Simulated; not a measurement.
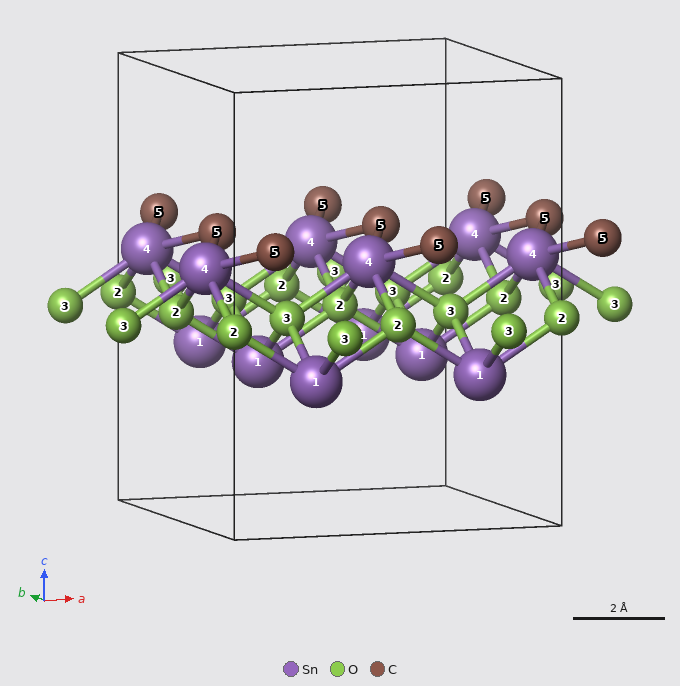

**Figure 1.** The starting structure (ball-and-stick view of the 2 × 2 repeat of the cell, with the vacuum cut short, seen slightly off an axis; bonded neighbours outside the cell are drawn too; atoms are numbered from 1 in the order of the input). An atom can appear more than once, as a periodic image.

**Sn2CO2: geometry relaxation (part 1 of 3)**

The run: geometry relaxation of Sn2CO2 (slab, 5 atoms in the cell). Method and program: DFT PBE+D3(BJ), scalar-relativistic, plane waves, PAW, PAW set soft_1, spin-polarised.

The structure derives from an entry of the Crystallography Open Database. The input holds or restrains some coordinates. Forces given for the steps count only the free coordinates. Figures and captions count atoms from 1; the log counts them from 0 in places.

The input
```yaml
crystal:
  lattice:
    - [3.8201708766, 0.0, 0.0]
    - [0.0, 3.8201708766, 0.0]
    - [0.0, 0.0, 17.8630360333]
  atoms:
    - { symbol: Sn, position: [0.5, 0.0, 0.2239261004] }
    - { symbol: O, position: [0.0, 0.0, 0.2900692809] }
    - { symbol: O, position: [0.5, 0.5, 0.2900692809] }
    - { symbol: Sn, position: [0.0, 0.5, 0.3562124614] }
    - { symbol: C, position: [0.25, 1.0, 0.386955557], spin: 2.0 }
basis:
  ecutwfc: 420
kpoints:
  mp_grid: { grid: [7, 7, 1] }
hamiltonian:
  xc: pbe
  pseudopotentials: { kind: paw, paw: { folder: soft_1 } }
  dispersion: d3bj
scf:
  occupations: { method: gaussian, width: 0.05 }
output:
  forces: true
  eigenvalues: true
  populations: true
magnetization:
  spin_polarized: true
relax:
  adjacent_minimum: "off"
  f_tol: 0.025
  max_steps: 16
  constraints: [{ sites: [0, 1, 2, 3] }, { sites: [4], fix: xy }]
efield:
  axis: 3
  dipole_correction: true
  ramp_width: 0.04
```

Machine: 1 thread of Arm Neoverse V1, 24 GiB of memory available, shared host.

Run as:
```bash
dft run input.yaml --threads 1 --pin off --max-ram 3072MiB --backend cpu --events-out ev --progress --plain --runs-dir out
```

Output
```
Engine: dft, aarch64-unknown-linux-gnu
Pseudopotentials: kind: paw
Pseudopotential: Sn, paw, valence charge 14, recommended cutoff 420 eV (normal), [file]
Pseudopotential: O, paw, valence charge 6, recommended cutoff 420 eV (normal), [file]
Pseudopotential: C, paw, valence charge 4, recommended cutoff 420 eV (normal), [file]
Functional definition: PBE
  parameter kappa = 0.804
  parameter beta = 0.06672455060314922
  exchange = pbe_x(kappa = kappa, mu = beta*pi^2/3)
  correlation = pbe_c(beta = beta)
Crystal: 5 atoms, lattice volume = 260.688 Å³
Basis set: ecut = 420 eV, 5099 PW (Γ), exchange–correlation on 54×54×240 points (8 copies of the dense FFT grid, shifted against one another)
Bands: 28, of which v1, the nominal top of the filled ones, is band 22 counted from 1 (21 counted from 0)
Symmetry: 2 space group operations
k-points: 16 of 49 (time reversal used)
Non-local potential: Sn, projectors of the file, l = 0: 2, l = 1: 2, l = 2: 2, l = 3: 1
Non-local potential: O, projectors of the file, l = 0: 2, l = 1: 2, l = 2: 1
Non-local potential: C, projectors of the file, l = 0: 2, l = 1: 2, l = 2: 1
PAW form: soft (Blöchl's): semilocal exchange-correlation on the pseudo side does not see the compensation charge
PAW one-centre angular grid: Sn, 590 points (default); XC on 64 Gauss nodes
PAW one-centre angular grid: O, 110 points (default); XC on 64 Gauss nodes
PAW one-centre angular grid: C, 110 points (default); XC on 64 Gauss nodes
Initial density: superposition of atomic densities (neutral atoms: chi_scale 0, normalization atom)
Starting moments: Σ|m| = 2 μB on 1 of 5 sites
Initial wavefunctions: pseudopotential atomic-orbital guess
Functional: x = pbe(κ = 0.804, μ = 0.2195149727645171), c = pbe(β = 0.06672455060314922)
SCF iter   1: F=—  HF=-13432.389937 eV  |F-HF|=—  |Δ(HF+E_count)|=         —  Δρ=3.98e-2 (↑3.45e-2 ↓3.98e-2)  dr2=1.62e1  dr2_m=3.13e-1  M=0.754 μB ∫|m|=1.184 μB  β_m=0.30  ethr=3.10e-3  p=0.000 e·Å  D=2.92e-6 V/Å  ΔV_dip=-0.00 eV  dr2_dipole=1.55e-1  V_vac-E_F(+/−)=6.64/6.64 eV  ⟨swp⟩=7.7  Hψ=4727  notcnv=0
efield: sawtooth ramp at fractional position 0.7854 (placed from the atoms, in the widest stretch of the axis that holds none; the zero of the levels goes with the place), width 0.0400; the density the first Hamiltonian is built on has a dipole p = 0.000 e·Å; the dipole correction subtracts the counter field D = 2.92e-6 V/Å, which shifts the + side's vacuum level by -0.00 eV against the − side's; the planar-averaged density in the ramp window peaks in size at 1.8e-6 e/Å³
preconditioner: auto → Resta (q_TF=auto, 2.028 Å⁻¹)  ε∞=1.8  [insulator: Δε(μ)=0.062 eV  Ē_g=17.188 eV  σ=0.050 eV  W_gap=0.62  n_scr=38 (ndim 8)  ℏωp=15.3 eV  f_vac=0.630  D(μ)=3.11/eV (n_scr^D=8)  ε∞_Penn≈1.8  vacuum switching on, ρ_ref=2.1e-2 e/Å³]
spin=Collinear: Resta preconditioning applied to the charge; magnetization (m = ρ↑ − ρ↓) channel mixes plain (no charge-response kernel on spin).
SCF iter   2: F=—  HF=-13428.895267 eV  |F-HF|=—  |Δ(HF+E_count)|=    3.49e0  Δρ=1.74e-2 (↑1.46e-2 ↓1.74e-2)  dr2=9.97e-1  dr2_m=3.29e-1  M=0.478 μB ∫|m|=0.900 μB  β_m=0.30  ethr=3.10e-3  p=-0.125 e·Å  D=-8.64e-2 V/Å  ΔV_dip=1.54 eV  dr2_dipole=4.35e-3  V_vac-E_F(+/−)=5.17/3.62 eV  ⟨swp⟩=4.3  Hψ=2491  notcnv=0  defer=49  κ⁻¹=1.0e0(r=1)
preconditioner: auto → LDOS  [metal: Δε(μ)=0.013 eV  Ē_g=16.893 eV  σ=0.050 eV  W_gap=0.15  n_scr=38 (ndim 8)  ℏωp=15.3 eV  f_vac=0.637  D(μ)=3.51/eV (n_scr^D=8)]
spin=Collinear: LDOS preconditioning applied to the charge; magnetization (m = ρ↑ − ρ↓) channel mixes plain (no charge-response kernel on spin).
SCF iter   3: F=—  HF=-13428.920624 eV  |F-HF|=—  |Δ(HF+E_count)|=   2.54e-2  Δρ=1.33e-2 (↑1.21e-2 ↓1.33e-2)  dr2=3.93e-1  dr2_m=2.43e-1  M=0.327 μB ∫|m|=0.746 μB  β_m=0.30  ethr=2.27e-3  p=-0.121 e·Å  D=-8.42e-2 V/Å  ΔV_dip=1.50 eV  dr2_dipole=5.24e-3  V_vac-E_F(+/−)=4.82/3.32 eV  ⟨swp⟩=2.1  Hψ=1276  notcnv=0  defer=51  κ⁻¹=8.6e-3(r=2)
SCF iter   4: F=—  HF=-13428.979313 eV  |F-HF|=—  |Δ(HF+E_count)|=   5.87e-2  Δρ=8.18e-3 (↑8.18e-3 ↓7.62e-3)  dr2=3.12e-2  dr2_m=1.40e-1  M=0.320 μB ∫|m|=0.654 μB  β_m=0.30  ethr=8.94e-4  p=-0.091 e·Å  D=-6.32e-2 V/Å  ΔV_dip=1.13 eV  dr2_dipole=2.39e-3  V_vac-E_F(+/−)=4.35/3.22 eV  ⟨swp⟩=2.5  Hψ=1641  notcnv=0  defer=51  κ⁻¹=5.6e-4(r=3)
SCF iter   5: F=—  HF=-13429.048651 eV  |F-HF|=—  |Δ(HF+E_count)|=   6.93e-2  Δρ=6.71e-3 (↑6.71e-3 ↓6.54e-3)  dr2=1.31e-2  dr2_m=1.01e-1  M=0.235 μB ∫|m|=0.554 μB  β_m=0.30  ethr=7.08e-5  p=-0.085 e·Å  D=-5.88e-2 V/Å  ΔV_dip=1.05 eV  dr2_dipole=8.55e-4  V_vac-E_F(+/−)=4.26/3.21 eV  ⟨swp⟩=2.6  Hψ=1625  notcnv=0  defer=51  κ⁻¹=5.0e-4(r=4)
SCF iter   6: F=—  HF=-13429.101006 eV  |F-HF|=—  |Δ(HF+E_count)|=   5.24e-2  Δρ=5.53e-3 (↑5.42e-3 ↓5.53e-3)  dr2=2.97e-3  dr2_m=7.10e-2  M=0.177 μB ∫|m|=0.473 μB  β_m=0.30  ethr=2.98e-5  p=-0.071 e·Å  D=-4.91e-2 V/Å  ΔV_dip=0.88 eV  dr2_dipole=7.07e-6  V_vac-E_F(+/−)=4.14/3.26 eV  ⟨swp⟩=3.0  Hψ=1723  notcnv=0  defer=49  κ⁻¹=2.6e-5(r=5)
SCF iter   7: F=—  HF=-13429.134892 eV  |F-HF|=—  |Δ(HF+E_count)|=   3.39e-2  Δρ=4.71e-3 (↑4.45e-3 ↓4.71e-3)  dr2=2.77e-3  dr2_m=4.97e-2  M=0.132 μB ∫|m|=0.408 μB  β_m=0.41  ethr=6.75e-6  p=-0.067 e·Å  D=-4.65e-2 V/Å  ΔV_dip=0.83 eV  dr2_dipole=9.37e-5  V_vac-E_F(+/−)=4.13/3.30 eV  ⟨swp⟩=3.1  Hψ=1964  notcnv=0  defer=46
Mixer restart at iter 7: flushing history
spin-set hold released at iteration 7 (site moments contracting): the magnetisation degrees of freedom join the quasi-Newton model from the next iteration; the mixer history was flushed
SCF iter   8: F=—  HF=-13429.165345 eV  |F-HF|=—  |Δ(HF+E_count)|=   3.05e-2  Δρ=3.72e-3 (↑3.23e-3 ↓3.72e-3)  dr2=4.51e-3  dr2_m=2.84e-2  M=0.101 μB ∫|m|=0.336 μB  β_m=0.65  ethr=6.29e-6  p=-0.066 e·Å  D=-4.58e-2 V/Å  ΔV_dip=0.82 eV  dr2_dipole=3.69e-4  V_vac-E_F(+/−)=4.17/3.36 eV  ⟨swp⟩=2.1  Hψ=1222  notcnv=0  defer=46
density mixer auto → msr1: a metal under ldos (density of states about μ 0.43 of a free-electron gas's, 38 screened modes)
SCF iter   9: F=—  HF=-13429.206773 eV  |F-HF|=—  |Δ(HF+E_count)|=   4.14e-2  Δρ=7.75e-4 (↑6.03e-4 ↓7.75e-4)  dr2=4.31e-4  dr2_m=1.06e-3  M=0.041 μB ∫|m|=0.131 μB  β_m=0.79  ethr=6.29e-6  p=-0.067 e·Å  D=-4.65e-2 V/Å  ΔV_dip=0.83 eV  dr2_dipole=6.04e-5  V_vac-E_F(+/−)=4.21/3.38 eV  ⟨swp⟩=3.3  Hψ=2062  notcnv=0  defer=46
SCF iter  10: F=—  HF=-13429.208845 eV  |F-HF|=—  |Δ(HF+E_count)|=   2.07e-3  Δρ=4.07e-4 (↑3.30e-4 ↓4.07e-4)  dr2=4.05e-4  dr2_m=2.75e-4  M=0.041 μB ∫|m|=0.104 μB  β_m=0.88  ethr=9.80e-7  p=-0.068 e·Å  D=-4.70e-2 V/Å  ΔV_dip=0.84 eV  dr2_dipole=4.83e-5  V_vac-E_F(+/−)=4.22/3.38 eV  ⟨swp⟩=2.1  Hψ=1731  notcnv=0  defer=46
SCF iter  11: F=—  HF=-13429.209423 eV  |F-HF|=—  |Δ(HF+E_count)|=   5.79e-4  Δρ=2.47e-4 (↑1.64e-4 ↓2.47e-4)  dr2=3.07e-4  dr2_m=4.15e-5  M=0.040 μB ∫|m|=0.082 μB  β_m=0.77  ethr=9.21e-7  p=-0.069 e·Å  D=-4.77e-2 V/Å  ΔV_dip=0.85 eV  dr2_dipole=1.37e-5  V_vac-E_F(+/−)=4.24/3.38 eV  ⟨swp⟩=2.6  Hψ=1718  notcnv=0  defer=46
SCF iter  12: F=—  HF=-13429.209446 eV  |F-HF|=—  |Δ(HF+E_count)|=   2.28e-5  Δρ=1.06e-4 (↑9.83e-5 ↓1.06e-4)  dr2=3.38e-5  dr2_m=1.75e-5  M=0.040 μB ∫|m|=0.076 μB  β_m=0.83  ethr=6.98e-7  p=-0.069 e·Å  D=-4.79e-2 V/Å  ΔV_dip=0.86 eV  dr2_dipole=1.21e-6  V_vac-E_F(+/−)=4.24/3.39 eV  ⟨swp⟩=2.0  Hψ=1215  notcnv=0  defer=46
SCF iter  13: F=—  HF=-13429.209488 eV  |F-HF|=—  |Δ(HF+E_count)|=   4.20e-5  Δρ=5.00e-5 (↑4.89e-5 ↓5.00e-5)  dr2=7.88e-6  dr2_m=4.47e-6  M=0.039 μB ∫|m|=0.069 μB  β_m=0.84  ethr=3.55e-8  p=-0.069 e·Å  D=-4.82e-2 V/Å  ΔV_dip=0.86 eV  dr2_dipole=1.06e-7  V_vac-E_F(+/−)=4.24/3.38 eV  ⟨swp⟩=14.7  Hψ=5253  notcnv=0
SCF iter  14: F=—  HF=-13429.209501 eV  |F-HF|=—  |Δ(HF+E_count)|=   1.32e-5  Δρ=2.80e-5 (↑2.76e-5 ↓2.80e-5)  dr2=4.03e-6  dr2_m=9.89e-7  M=0.038 μB ∫|m|=0.066 μB  β_m=0.84  ethr=1.79e-8  p=-0.070 e·Å  D=-4.83e-2 V/Å  ΔV_dip=0.86 eV  dr2_dipole=3.00e-7  V_vac-E_F(+/−)=4.24/3.38 eV  ⟨swp⟩=7.9  Hψ=4017  notcnv=0
SCF iter  15: F=—  HF=-13429.209503 eV  |F-HF|=—  |Δ(HF+E_count)|=   2.11e-6  Δρ=1.73e-5 (↑1.56e-5 ↓1.73e-5)  dr2=1.84e-6  dr2_m=2.99e-7  M=0.037 μB ∫|m|=0.065 μB  β_m=0.81  ethr=9.16e-9  p=-0.069 e·Å  D=-4.82e-2 V/Å  ΔV_dip=0.86 eV  dr2_dipole=1.89e-8  V_vac-E_F(+/−)=4.25/3.38 eV  ⟨swp⟩=6.5  Hψ=3199  notcnv=0
SCF iter  16: F=—  HF=-13429.209504 eV  |F-HF|=—  |Δ(HF+E_count)|=   5.02e-7  Δρ=5.20e-6 (↑5.20e-6 ↓4.79e-6)  dr2=1.61e-7  dr2_m=3.60e-8  M=0.037 μB ∫|m|=0.064 μB  β_m=0.75  ethr=4.19e-9  p=-0.069 e·Å  D=-4.82e-2 V/Å  ΔV_dip=0.86 eV  dr2_dipole=1.80e-8  V_vac-E_F(+/−)=4.25/3.38 eV  ⟨swp⟩=5.4  Hψ=3224  notcnv=0
SCF iter  17: F=-13429.209504 eV  HF=-13429.209504 eV  |F-HF|=2.13e-8  |Δ(HF+E_count)|=   8.49e-8  Δρ=1.82e-6 (↑1.66e-6 ↓1.82e-6)  dr2=5.49e-9  dr2_m=6.34e-9  M=0.037 μB ∫|m|=0.064 μB  ethr=3.65e-10  p=-0.069 e·Å  D=-4.82e-2 V/Å  ΔV_dip=0.86 eV  dr2_dipole=4.68e-10  V_vac-E_F(+/−)=4.25/3.38 eV  ⟨swp⟩=4.6  Hψ=2746  notcnv=0
SCF 1 converged in 17 iterations: F = -13429.209504 eV  dr2 = 5.49e-9
  greatest PAW one-centre occupation: 0.994 electrons in one spin orbital (limit 2), on the Sn atom at site 3 (counted from 0), in its partial waves of l = 2
relax step   1: F+E_penalty+E_count = -13429.20950397 eV  Δ(F+E_penalty+E_count) = +0.000e0 eV  max|allowed force component| = 5.188e-2 eV/Å  Δτ_max = 0.0000 Å  (17 SCF iters, dr2 threshold 1.56e-5 eV, accepted)
Initial density: handed on by an earlier stage of this run
Starting moments: Σ|m| = 2 μB on 1 of 5 sites; this step starts from the density that it was given
Initial wavefunctions: those handed on with the density
iter 1 solved again at ethr=3.58e-7 eV; its pass at ethr=3.10e-3 eV (dr2=1.58e-4 eV) is discarded
```
